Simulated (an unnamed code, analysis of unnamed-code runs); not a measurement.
## The vacancy V_Br in LiBr (Fm-3m) at charge 0

One charge state (0) of a vacancy in LiBr (Fm-3m), run in a cell of 64 host atoms with 1 Br taken out.

Method: plane-wave PAW DFT, PBE; relaxation and single points of a defect supercell, in the unnamed code.

## (1) The structure

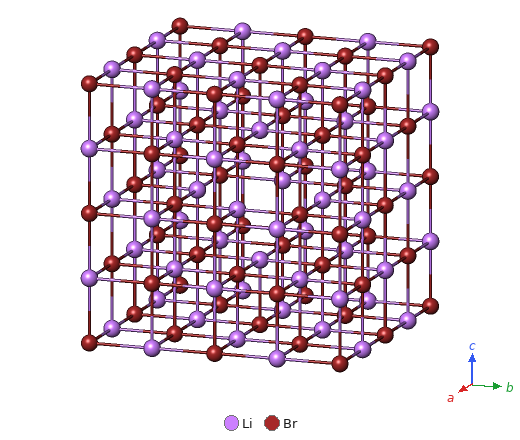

Start, viewed slightly off an axis; lithium purple, bromine red. Some periodic images of atoms are drawn too.

The cell holds 63 atoms: 32 Li and 31 Br. Cell: a = 11.018 Å, b = 11.018 Å, c = 11.018 Å, α = 90.0°, β = 90.0°, γ = 90.0°. It derives from LiBr (space group Fm-3m). Nearest the centre at fractional (0.250, 0.500, 0.500): Li28 at 2.75 Å, Li27 at 2.75 Å, Li12 at 2.75 Å, Li19 at 2.75 Å, Li25 at 2.75 Å, Li56 at 2.75 Å, Br24 at 3.90 Å, Br16 at 3.90 Å.

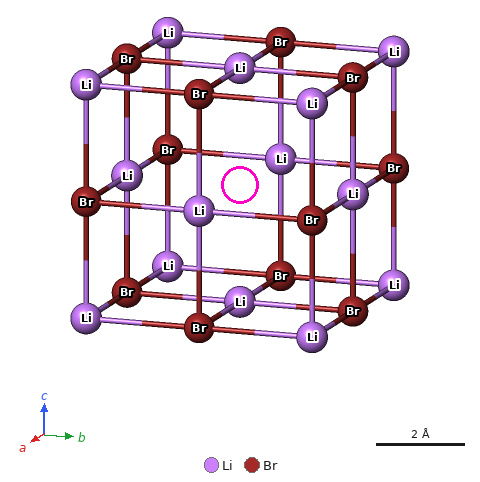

The atoms within 5 Å of the centre. A ring marks the centre wherever it is empty.

Structure file:

```xyz
63
Lattice="11.0178 0.0000 0.0000 0.0000 11.0178 0.0000 0.0000 0.0000 11.0178" Properties=species:S:1:pos:R:3 pbc="T T T"
Li    0.0000    0.0000    0.0000
Li    0.0000    2.7544    2.7544
Li    2.7544    0.0000    2.7544
Li    2.7544    2.7544    0.0000
Br    0.0000    0.0000    2.7544
Br    0.0000    2.7544    0.0000
Br    2.7544    0.0000    0.0000
Br    2.7544    2.7544    2.7544
Li    0.0000    0.0000    5.5089
Li    0.0000    2.7544    8.2633
Li    2.7544    0.0000    8.2633
Li    2.7544    2.7544    5.5089
Br    0.0000    0.0000    8.2633
Br    0.0000    2.7544    5.5089
Br    2.7544    0.0000    5.5089
Br    2.7544    2.7544    8.2633
Li    0.0000    5.5089    0.0000
Li    0.0000    8.2633    2.7544
Li    2.7544    5.5089    2.7544
Li    2.7544    8.2633    0.0000
Br    0.0000    5.5089    2.7544
Br    0.0000    8.2633    0.0000
Br    2.7544    5.5089    0.0000
Br    2.7544    8.2633    2.7544
Li    0.0000    5.5089    5.5089
Li    0.0000    8.2633    8.2633
Li    2.7544    5.5089    8.2633
Li    2.7544    8.2633    5.5089
Br    0.0000    5.5089    8.2633
Br    0.0000    8.2633    5.5089
Br    2.7544    8.2633    8.2633
Li    5.5089    0.0000    0.0000
Li    5.5089    2.7544    2.7544
Li    8.2633    0.0000    2.7544
Li    8.2633    2.7544    0.0000
Br    5.5089    0.0000    2.7544
Br    5.5089    2.7544    0.0000
Br    8.2633    0.0000    0.0000
Br    8.2633    2.7544    2.7544
Li    5.5089    0.0000    5.5089
Li    5.5089    2.7544    8.2633
Li    8.2633    0.0000    8.2633
Li    8.2633    2.7544    5.5089
Br    5.5089    0.0000    8.2633
Br    5.5089    2.7544    5.5089
Br    8.2633    0.0000    5.5089
Br    8.2633    2.7544    8.2633
Li    5.5089    5.5089    0.0000
Li    5.5089    8.2633    2.7544
Li    8.2633    5.5089    2.7544
Li    8.2633    8.2633    0.0000
Br    5.5089    5.5089    2.7544
Br    5.5089    8.2633    0.0000
Br    8.2633    5.5089    0.0000
Br    8.2633    8.2633    2.7544
Li    5.5089    5.5089    5.5089
Li    5.5089    8.2633    8.2633
Li    8.2633    5.5089    8.2633
Li    8.2633    8.2633    5.5089
Br    5.5089    5.5089    8.2633
Br    5.5089    8.2633    5.5089
Br    8.2633    5.5089    5.5089
Br    8.2633    8.2633    8.2633
```

Screening for the image-charge correction: ε∞ = 3.56, ε0 = 12.63, from a response run on this crystal (DFPT, PBEsol) at that run's own cell.

The cell's shortest repeat is 11.0 Å.

The run is spin-polarised, with the moment locked to 1 μB.

## (2) Geometry, PBE

Random displacements of about 0.05 Å break the site symmetry at the start, so that the relaxation can reach a distorted minimum if there is one. Forces are taken at the zone centre alone. The electron count is odd, so at least one spin is unpaired; this run locks the moment at 1 μB.

File q0_M1.relax_smeared/input.yaml:

```yaml
crystal:
  lattice:
    - [5.50888044, 0.0, 0.0]
    - [0.0, 5.50888044, 0.0]
    - [0.0, 0.0, 5.50888044]
  atoms:
    - { symbol: Li, position: [0.0, 0.0, 0.0] }
    - { symbol: Li, position: [0.0, 0.5, 0.5] }
    - { symbol: Li, position: [0.5, 0.0, 0.5] }
    - { symbol: Li, position: [0.5, 0.5, 0.0] }
    - { symbol: Br, position: [0.0, 0.0, 0.5] }
    - { symbol: Br, position: [0.0, 0.5, 0.0] }
    - { symbol: Br, position: [0.5, 0.0, 0.0] }
    - { symbol: Br, position: [0.5, 0.5, 0.5] }
  supercell: [2, 2, 2]
  defects: [{ vacancy: 30 }]
basis:
  ecutwfc: 420
  xc_grid: 2
hamiltonian:
  xc: pbe
kpoints:
  mp_grid: { grid: [1, 1, 1] }
magnetization:
  spin_polarized: true
  initial_magnetization: 1
  spin_locking: { lock_magnetization: hard }
scf:
  occupations: { method: fermi_dirac, width: 0.01 }
  max_iter: 100
output:
  forces: true
  charged_corrections: { epsilon: 3.56, static_epsilon: 12.63 }
relax:
  f_tol: 0.01
  max_steps: 80
  random_displacement: { amplitude: 0.05, seed: 8 }
checkpoint:
  write: "../q0_M1.relax_smeared.run"
  compress: false
  write_wavefunctions: true
  write_every: 100000
```

Run with:

```
dft run input.yaml --threads 4 --pin off --max-ram 7536MiB --backend cpu --events-out ev --progress --plain --runs-dir out
```

Numbers of over 12 decimals in the logs are rounded to 6 here.

The log of the run:

```text
[... repeated set-up lines and file paths are left out, and long positions are rounded to six places ...]
Engine: dft, x86_64-unknown-linux-gnu
Pseudopotentials: kind: paw
Pseudopotential: Li, paw, valence charge 3, recommended cutoff 420 eV (normal), Li.paw
Pseudopotential: Br, paw, valence charge 7, recommended cutoff 420 eV (normal), Br.paw
Functional definition: PBE
  parameter kappa = 0.804
  parameter beta = 0.066725
  exchange = pbe_x(kappa = kappa, mu = beta*pi^2/3)
  correlation = pbe_c(beta = beta)
Crystal: 63 atoms, lattice volume = 1337.458 Å³
Basis set: ecut = 420 eV, 26001 PW (Γ), exchange–correlation on 150×150×150 points (8 copies of the dense FFT grid, shifted against one another)
Bands: 220, of which v1, the nominal top of the filled ones, is band 157 counted from 1 (156 counted from 0)
Symmetry: 1 space group operations
k-points: 1
Non-local potential: Li, projectors of the file, l = 0: 3, l = 1: 2, l = 2: 1
Non-local potential: Br, projectors of the file, l = 0: 2, l = 1: 2, l = 2: 2
PAW form: soft (Blöchl's): semilocal exchange-correlation on the pseudo side does not see the compensation charge
PAW one-centre angular grid: Li, 110 points (default); XC on 64 Gauss nodes
PAW one-centre angular grid: Br, 110 points (default); XC on 64 Gauss nodes
Initial density: superposition of atomic densities (chi_scale 0.1, normalization cell, long waves kept (reshape's long-wave potential 0.17 eV rms))
Starting moments: Σ|m| = 1 μB on 63 of 63 sites
Initial wavefunctions: pseudopotential atomic-orbital guess
Functional: x = pbe(κ = 0.804, μ = 0.219515), c = pbe(β = 0.066725)
iter 1 solved again at ethr=1.83e-3 eV; its pass at ethr=3.10e-3 eV (dr2=5.73e0 eV) is discarded
SCF iter   1: F=—  HF=-92923.973282 eV  |F-HF|=—  |Δ(HF+E_count)|=         —  Δρ=1.23e-2 (↑1.04e-2 ↓1.23e-2)  dr2=5.76e0  dr2_m=3.68e-2  M=1.000 μB ∫|m|=1.004 μB  β_m=0.30  ethr=1.83e-3  ⟨swp⟩=22.5  Hψ=5622  notcnv=0  defer=7
preconditioner: auto → Resta (q_TF=auto, 2.142 Å⁻¹)  ε∞=3.7  [insulator: Δε(μ)=1.513 eV  Ē_g=8.453 eV  σ=0.010 eV  W_gap=1.00  n_scr=250 (ndim 8)  ℏωp=13.9 eV  f_vac=0.000  D(μ)=0.00/eV (n_scr^D=0)  ε∞_Penn≈3.7]
spin=Collinear: Resta preconditioning applied to the charge; magnetization (m = ρ↑ − ρ↓) channel mixes plain (no charge-response kernel on spin).
SCF iter   2: F=—  HF=-92923.489389 eV  |F-HF|=—  |Δ(HF+E_count)|=   4.84e-1  Δρ=8.96e-3 (↑7.64e-3 ↓8.96e-3)  dr2=3.15e0  dr2_m=2.01e-2  M=1.000 μB ∫|m|=1.009 μB  β_m=0.65  ethr=1.83e-3  ⟨swp⟩=2.0  Hψ=510  notcnv=0  defer=94
SCF iter   3: F=—  HF=-92922.981582 eV  |F-HF|=—  |Δ(HF+E_count)|=   5.08e-1  Δρ=9.15e-4 (↑9.09e-4 ↓9.15e-4)  dr2=6.65e-2  dr2_m=4.30e-5  M=1.000 μB ∫|m|=1.031 μB  β_m=0.82  ethr=1.01e-3  ⟨swp⟩=3.0  Hψ=524  notcnv=0  defer=115
SCF iter   4: F=—  HF=-92923.022420 eV  |F-HF|=—  |Δ(HF+E_count)|=   4.08e-2  Δρ=1.85e-4 (↑1.74e-4 ↓1.85e-4)  dr2=1.85e-3  dr2_m=5.38e-6  M=1.000 μB ∫|m|=1.030 μB  β_m=0.91  ethr=2.13e-5  ⟨swp⟩=3.5  Hψ=618  notcnv=0  defer=118
SCF iter   5: F=—  HF=-92923.023811 eV  |F-HF|=—  |Δ(HF+E_count)|=   1.39e-3  Δρ=3.98e-5 (↑3.80e-5 ↓3.98e-5)  dr2=1.05e-4  dr2_m=1.87e-7  M=1.000 μB ∫|m|=1.031 μB  β_m=0.96  ethr=5.92e-7  ⟨swp⟩=2.5  Hψ=642  notcnv=0  defer=118
SCF iter   6: F=—  HF=-92923.023860 eV  |F-HF|=—  |Δ(HF+E_count)|=   4.95e-5  Δρ=7.19e-6 (↑7.19e-6 ↓6.98e-6)  dr2=3.06e-6  dr2_m=3.39e-8  M=1.000 μB ∫|m|=1.032 μB  β_m=0.98  ethr=3.36e-8  ⟨swp⟩=2.5  Hψ=660  notcnv=0  defer=118
SCF iter   7: F=-92923.023861 eV  HF=-92923.023861 eV  |F-HF|=1.17e-8  |Δ(HF+E_count)|=   1.19e-7  Δρ=1.54e-6 (↑1.51e-6 ↓1.54e-6)  dr2=2.48e-7  dr2_m=3.41e-10  M=1.000 μB ∫|m|=1.032 μB  ethr=7.99e-10  ⟨swp⟩=4.0  Hψ=1174  notcnv=0
SCF 1 converged in 7 iterations: F = -92923.023861 eV  dr2 = 2.48e-7
  greatest PAW one-centre occupation: 1.000 electrons in one spin orbital (limit 2), on the Li atom at site 57 (counted from 0), in its partial waves of l = 0
relax step   1: F+E_penalty+E_count = -92923.02386055 eV  Δ(F+E_penalty+E_count) = +0.000e0 eV  max|allowed force component| = 1.869e-1 eV/Å  Δτ_max = 0.0000 Å  (7 SCF iters, dr2 threshold 2.50e-6 eV, accepted)
[... the SCF cycles and remarks between the steps are left out from here to the last step ...]
relax step   2: F+E_penalty+E_count = -92922.76248543 eV  Δ(F+E_penalty+E_count) = +2.614e-1 eV  max|allowed force component| = 3.826e-1 eV/Å  Δτ_max = 0.1836 Å  (6 SCF iters, dr2 threshold 2.18e-6 eV, rejected (line search))
relax step   3: F+E_penalty+E_count = -92923.16865024 eV  Δ(F+E_penalty+E_count) = -1.448e-1 eV  max|allowed force component| = 1.779e-2 eV/Å  Δτ_max = 0.0787 Å  (7 SCF iters, accepted)
SCF iter   1: F=—  HF=-92923.170817 eV  |F-HF|=—  |Δ(HF+E_count)|=         —  Δρ=2.97e-4 (↑2.47e-4 ↓2.97e-4)  dr2=2.92e-3  dr2_m=2.04e-5  M=1.000 μB ∫|m|=1.031 μB  β_m=0.30  ethr=4.10e-6  ⟨swp⟩=6.5  Hψ=1177  notcnv=0  defer=117
SCF iter   2: F=—  HF=-92923.170679 eV  |F-HF|=—  |Δ(HF+E_count)|=   1.38e-4  Δρ=2.15e-4 (↑1.78e-4 ↓2.15e-4)  dr2=1.51e-3  dr2_m=1.03e-5  M=1.000 μB ∫|m|=1.032 μB  β_m=0.65  ethr=9.34e-7  ⟨swp⟩=2.0  Hψ=595  notcnv=0  defer=117
SCF iter   3: F=—  HF=-92923.170688 eV  |F-HF|=—  |Δ(HF+E_count)|=   9.02e-6  Δρ=1.64e-5 (↑1.51e-5 ↓1.64e-5)  dr2=2.23e-5  dr2_m=4.04e-8  M=1.000 μB ∫|m|=1.033 μB  β_m=0.79  ethr=4.83e-7  ⟨swp⟩=2.5  Hψ=550  notcnv=0  defer=117
SCF iter   4: F=—  HF=-92923.169713 eV  |F-HF|=—  |Δ(HF+E_count)|=   9.75e-4  Δρ=5.19e-6 (↑4.48e-6 ↓5.19e-6)  dr2=1.03e-6  dr2_m=1.33e-8  M=1.000 μB ∫|m|=1.033 μB  β_m=0.90  ethr=7.12e-9  ⟨swp⟩=2.0  Hψ=558  notcnv=0  defer=117
SCF iter   5: F=-92923.169713 eV  HF=-92923.169713 eV  |F-HF|=3.20e-10  |Δ(HF+E_count)|=   4.61e-8  Δρ=7.20e-7 (↑7.20e-7 ↓6.86e-7)  dr2=3.53e-8  dr2_m=2.86e-10  M=1.000 μB ∫|m|=1.033 μB  ethr=3.19e-11  ⟨swp⟩=5.0  Hψ=1304  notcnv=0
SCF 4 converged in 5 iterations: F = -92923.169713 eV  dr2 = 3.53e-8
relax step   4: F+E_penalty+E_count = -92923.16971278 eV  Δ(F+E_penalty+E_count) = -1.063e-3 eV  max|allowed force component| = 3.617e-3 eV/Å  Δτ_max = 0.0249 Å  (5 SCF iters, accepted)
NSCF: frozen V_eff on 1 k-points
the band table was solved once a step of the walk had ended and its energy, with any forces and stress, was formed, with the checks that follow a solve (2319 applications of the Hamiltonian). They found nothing against the state; [...]
SCF converged after 5 iterations
Magnetization: 1.0000 μB (157.0000 up, 156.0000 down)
Absolute magnetization: 1.0339 μB (∫|ρ↑−ρ↓|, with the PAW one-centre terms)
Spin contamination: 0.0010 ħ² per cell (⟨S²⟩ above its minimum at these occupations)
Per-site moments (μB) at R_I (Å): [(0.000487129, 1.134205), (0.000169382, 1.133809), (0.00241557, 1.133124), [... 60 left out ...]
Free energy (F): -92923.169713 eV
Harris-Foulkes:  -92923.169713 eV  (|F-HF|=3.20e-10)
Internal energy: -92923.169713 eV  (E = F + TS)
E sigma→0 (E₀):  -92923.169713 eV
Fermi energy:    5.763960 (↑ 6.136732, ↓ 3.986823) eV
--- Per-component energies (eV) ---
  E_band       = -3314.474519
  E_kinetic    = 4844.659485
  E_local      = -10185.639456  (includes V_loc(G=0)·N_el)
  E_nonlocal   = 1117.090405
  E_hartree    = 2678.031305
  E_xc         = -8563.544991
  E_vxc        = -3679.553648  (∫ρ·V_xc dr)
  E_paw        = -70317.238746  (= ΣΔE_a)
  E_vpaw       = -767.093186  (= ΣTr[D̂ρ^β])
  E_aug_tail   = 0.000017  (compensation charges beyond the density's cutoff)
  E_ewald      = -12496.527733
  E_smearing   = -0.000000  (= −TS)
  E_closure    = -0.000000  (closes the sum)
  Σ components = -92923.169713   (vs F -92923.169713, Δ=0.00e0)
--- Forces (eV/Å), atoms counted from 1 ---
  atom   1  Li     0.00057801     0.00033470    -0.00017235
  atom   2  Li     0.00012582     0.00031523    -0.00005059
  [... 5 atoms left out ...]
  atom   8  Br    -0.00008669    -0.00141989    -0.00146019
  [... 3 atoms left out ...]
  atom  12  Li     0.00010275     0.00361705     0.00005133
  [... 1 atom left out ...]
  atom  14  Br    -0.00173450    -0.00121732     0.00027768
  [... 4 atoms left out ...]
  atom  19  Li     0.00029515    -0.00030211     0.00171210
  [... 4 atoms left out ...]
  atom  24  Br     0.00023637     0.00087677    -0.00126050
  atom  25  Li     0.00295069     0.00000126    -0.00004675
  [... 1 atom left out ...]
  atom  27  Li     0.00005699     0.00015788    -0.00337054
  atom  28  Li     0.00042525    -0.00179340     0.00003327
  [... 2 atoms left out ...]
  atom  31  Br     0.00021046     0.00113809     0.00150795
  [... 24 atoms left out ...]
  atom  56  Li    -0.00233642    -0.00014604     0.00011533
  [... 7 atoms left out ...]
  max |Σ_I F_I| component: 3.24e-5 eV/Å
--- Band table (eV) ---
  k-point 0 ↑: bands = ["-42.6034", "-42.6031", "-42.6030", "-42.6030", [... 212 left out ...] "10.3875", "10.3875", "10.4213", "10.4214"]
  k-point 0 ↓: bands = ["-42.6028", "-42.6025", "-42.6024", "-42.6024", [... 212 left out ...] "10.3974", "10.3974", "10.4266", "10.4266"]
--- Relaxed structure (4 steps of the walk, 3 accepted, 0 SCFs on fresh bases) ---
  F+E_penalty+E_count = -92923.16971278 eV   max|allowed force component| = 3.617e-3 eV/Å
  atoms:
    - { symbol: Li, position: [-1.1317604291544576e-5, 0.000296, -0.000279] }
    - { symbol: Li, position: [3.6714082262722145e-6, 0.250794, 0.250227] }
    [... 5 atoms left out ...]
    - { symbol: Br, position: [0.249519, 0.252453, 0.251826] }
    [... 3 atoms left out ...]
    - { symbol: Li, position: [0.249536, 0.250600, 0.499691] }
    [... 1 atom left out ...]
    - { symbol: Br, position: [0.001657, 0.252405, 0.499689] }
    [... 4 atoms left out ...]
    - { symbol: Li, position: [0.249438, 0.500380, 0.250633] }
    [... 4 atoms left out ...]
    - { symbol: Br, position: [0.249476, 0.748255, 0.251828] }
    - { symbol: Li, position: [-1.8454571131696837e-5, 0.500280, 0.499761] }
    [... 1 atom left out ...]
    - { symbol: Li, position: [0.249488, 0.500337, 0.749367] }
    - { symbol: Li, position: [0.249450, 0.749441, 0.499733] }
    [... 2 atoms left out ...]
    - { symbol: Br, position: [0.249501, 0.748233, 0.747593] }
    [... 24 atoms left out ...]
    - { symbol: Li, position: [0.498828, 0.500316, 0.499735] }
    [... 7 atoms left out ...]
```

The job ended after 34 s (4 threads of AMD EPYC 7R13 (Zen 3), shared host; peak memory 1.9 GiB; 2.2 min of CPU time).

The steps of the relaxation:

```
step  energy less that of the first step (eV)  largest force component (eV/Å)
   1                                   0.0000                          0.1869
   2                                   0.2614                          0.3826
   3                                  -0.1448                          0.0178
   4                                  -0.1459                          0.0036
```

Relaxation step 2 was tried and not accepted.

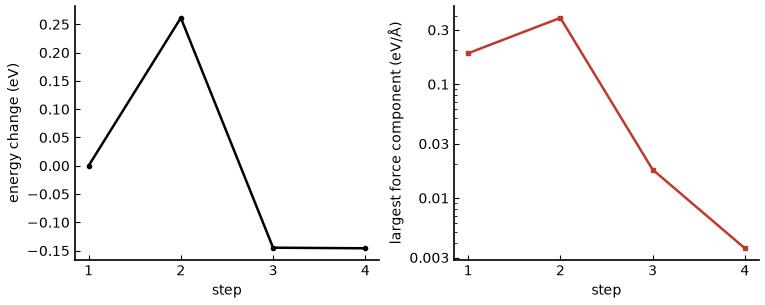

Energy and largest force along the relaxation.

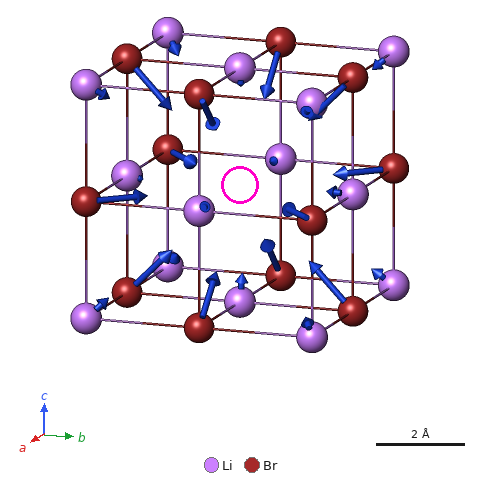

Displacements in the relaxation from the typed sites near the centre, exaggerated, the mean shift taken out; the longest in the cell stands for 0.03 Å. A ring marks the centre wherever it is empty.

The atoms that moved most (Å, from the sites as typed, ahead of the random displacement, the mean shift of all atoms taken out):

```
atom      dx      dy      dz  length
Br16   0.000   0.023  -0.024   0.034
Br29   0.024   0.000  -0.024   0.033
Br60  -0.024   0.000  -0.023   0.033
Br45  -0.023   0.023   0.000   0.033
 Br8   0.000   0.023   0.023   0.033
Br31   0.000  -0.023  -0.023   0.033
Br14   0.024   0.023   0.000   0.033
Br52  -0.023   0.001   0.023   0.033
```

The largest force component ends at 0.0036 eV/Å, within the tolerance of 0.01 eV/Å. The energy fell by 0.15 eV, counted from the randomly displaced start.

The atoms nearest to the centre after the run:

```
atom  distance (Å)
Li56         2.742
Li27         2.747
Li19         2.747
Li12         2.748
Li28         2.748
Li25         2.755
Br45         3.856
Br60         3.856
Br16         3.857
Br52         3.861
Br61         3.862
 Br8         3.862
Br31         3.863
Br14         3.864
Br29         3.864
Br24         3.868
```

[end of part 1 of 2]

[Logs are printed without paths, hosts, clocks, repeated set-up lines and the standing remarks that a program may print on its own settings, such as how far it seeks lower states.]

[Hosts, paths, dates, database ids (printed as entryN), source tags and the programs' standing remarks are cut or masked in the printed files.]

[A defect's name tells the site on which it was built; relaxed atoms can leave that site.]

[For some hosts the program warned that the k-mesh of the response run may be too coarse for force constants and the static dielectric constant; such warnings are not shown here.]
